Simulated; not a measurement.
Run report: C$_{2}$H$_{6}$Ge, single-point calculation

- system: C$_{2}$H$_{6}$Ge, SMILES [CH2]1[CH2][GeH2]1
- method: RKS PBE-D4/def2-TZVPP

The geometry comes from this level: PBE0-D4/def2-TZVP. Figures and captions count atoms from 1; the log counts them from 0 in places.

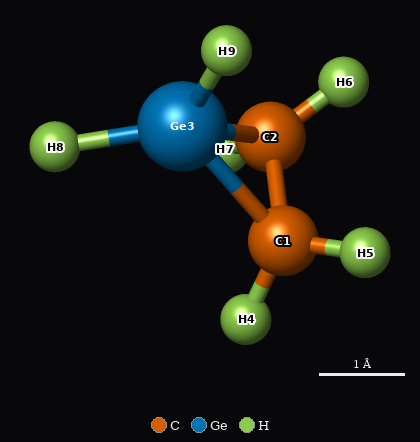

*The structure (ball-and-stick view, seen at a tilt; atoms are numbered from 1 in the order of the input). Sticks mark near contacts.*

### Input
```yaml
crystal:
  periodic: [false, false, false]
  atoms:
    - {symbol: C, position_ang: [-0.213768, -0.425190, -0.861862]}
    - {symbol: C, position_ang: [0.970467, 0.172114, -0.110298]}
    - {symbol: Ge, position_ang: [-0.683029, 0.223123, 0.908427]}
    - {symbol: H, position_ang: [-0.584341, 0.129114, -1.716997]}
    - {symbol: H, position_ang: [-0.205714, -1.497814, -1.020718]}
    - {symbol: H, position_ang: [1.743374, -0.514759, 0.216255]}
    - {symbol: H, position_ang: [1.364730, 1.112136, -0.480085]}
    - {symbol: H, position_ang: [-1.424077, 1.548135, 1.023125]}
    - {symbol: H, position_ang: [-0.879241, -0.793060, 2.025051]}
basis:
  gaussian: {orbitals: def2-TZVPP}
hamiltonian: {xc: pbe, dispersion: d4}
output: {forces: true, orbitals: {seedname: orbitals}}
```

Hardware: 2 threads of Arm Neoverse V1, 23 GiB of memory available, shared host.

Command:
```bash
dft run in.yaml --threads 2 --pin off --events-out ev --progress --plain --max-ram 4352MiB
```

### What the program printed
```
Functional definition: PBE
  name "PBE"
  cite "Perdew, Burke & Ernzerhof, Phys. Rev. Lett. 77, 3865 (1996) doi:10.1103/PhysRevLett.77.3865"
  parent pbe
  parameter kappa = 0.804
  parameter beta = 0.06672455060314922
  exchange = pbe_x(kappa = kappa, mu = beta*pi^2/3)
  correlation = pbe_c(beta = beta)
1072 factors; their error is unknown
mean field evaluation 1: about -58661.8393 eV, gradient 8.3e1 eV
mean field evaluation 2: about -58556.0893 eV, gradient 1.8e2 eV
mean field evaluation 4: about -58677.4109 eV, gradient 1.2e1 eV
mean field evaluation 8: about -58677.8337 eV, gradient 2.3e-1 eV
mean field evaluation 16: about -58677.8072 eV, gradient 1.1e-3 eV
mean field -58677.80723010 eV, -2156.3696424598 hartree, gradient 3.6e-5 eV, S^2 0.000000; 0 other end points of the search recorded, 0 dependent functions left out
the calculation of the forces begins
reference -58677.80726923 eV, -2156.3696438977 hartree; 25, 25 occupied and 169, 169 virtual orbitals, 1072 factors
Total energy: -58677.95340884 eV, -2156.3750144295 hartree
Atom 0 at    -0.213768    -0.425190    -0.861862 Å, force     0.011517    -0.061225    -0.149614 eV/Å
Atom 1 at     0.970467     0.172114    -0.110298 Å, force     0.149406     0.007765    -0.062022 eV/Å
Atom 2 at    -0.683029     0.223123     0.908427 Å, force    -0.207619     0.068913     0.272426 eV/Å
Atom 3 at    -0.584341     0.129114    -1.716997 Å, force    -0.091708     0.104164    -0.164758 eV/Å
Atom 4 at    -0.205714    -1.497814    -1.020718 Å, force    -0.017604    -0.212860    -0.029330 eV/Å
Atom 5 at     1.743374    -0.514759     0.216255 Å, force     0.155837    -0.125427     0.080739 eV/Å
Atom 6 at     1.364730     1.112136    -0.480085 Å, force     0.081709     0.191778    -0.054622 eV/Å
Atom 7 at    -1.424077     1.548135     1.023125 Å, force    -0.069365     0.135720     0.001343 eV/Å
Atom 8 at    -0.879241    -0.793060     2.025051 Å, force    -0.012174    -0.108828     0.105839 eV/Å
Dipole moment:     0.023380    -0.007738    -0.030699 e Å
```

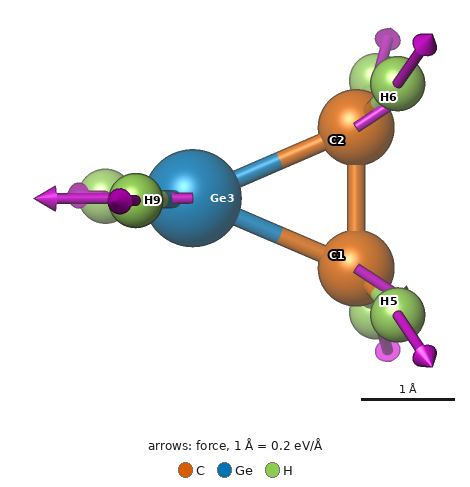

*Forces on the atoms as pink arrows (ball-and-stick view, seen on its broad side; atoms are numbered from 1 in the order of the input).*

The largest act on Ge3 (0.35 eV/Å); H4, H5, H6, H7 (0.22 eV/Å); C1, C2 (0.16 eV/Å); H8, H9 (0.15 eV/Å). The geometry is not a stationary point of this energy.

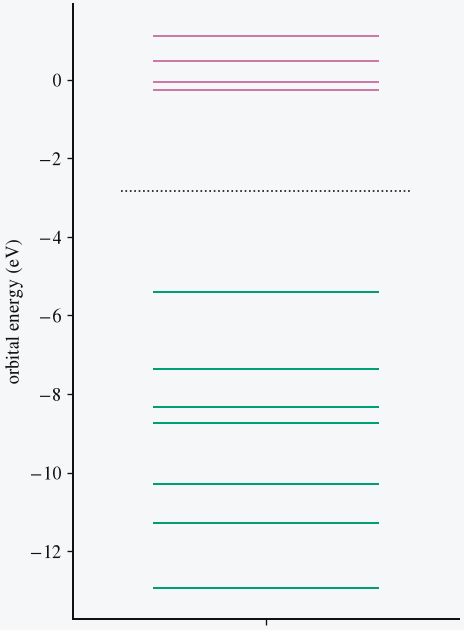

*Orbital energies near the frontier; the dotted line parts filled from empty levels, and levels within 0.02 eV of each other stand side by side.*

Highest filled −5.41 eV, lowest empty −0.25 eV, 5.16 eV apart.

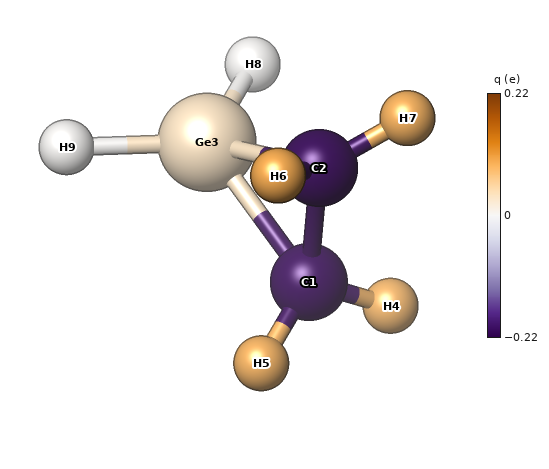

*Mulliken charges, as the colour of each atom (ball-and-stick view, seen at a tilt; atoms are numbered from 1 in the order of the input).*

By element: C −0.21, Ge +0.04 and H 0.00 to +0.09 e.

### Key numbers

| quantity | value |
| --- | --- |
| outcome | converged |
| total energy | −58677.9534 eV |
| mean-field energy | −58677.8073 eV |
| dispersion energy | −0.1461 eV |
| SCF solution under orbital rotations | stable |
| HOMO | −5.41 eV |
| LUMO | −0.25 eV |
| largest force (length of the vector) | 0.349 eV/Å |
| dipole moment | 0.19 D |
| wall time | 3 s (CPU time 5.6 s) |
| peak memory | 0.21 GiB |
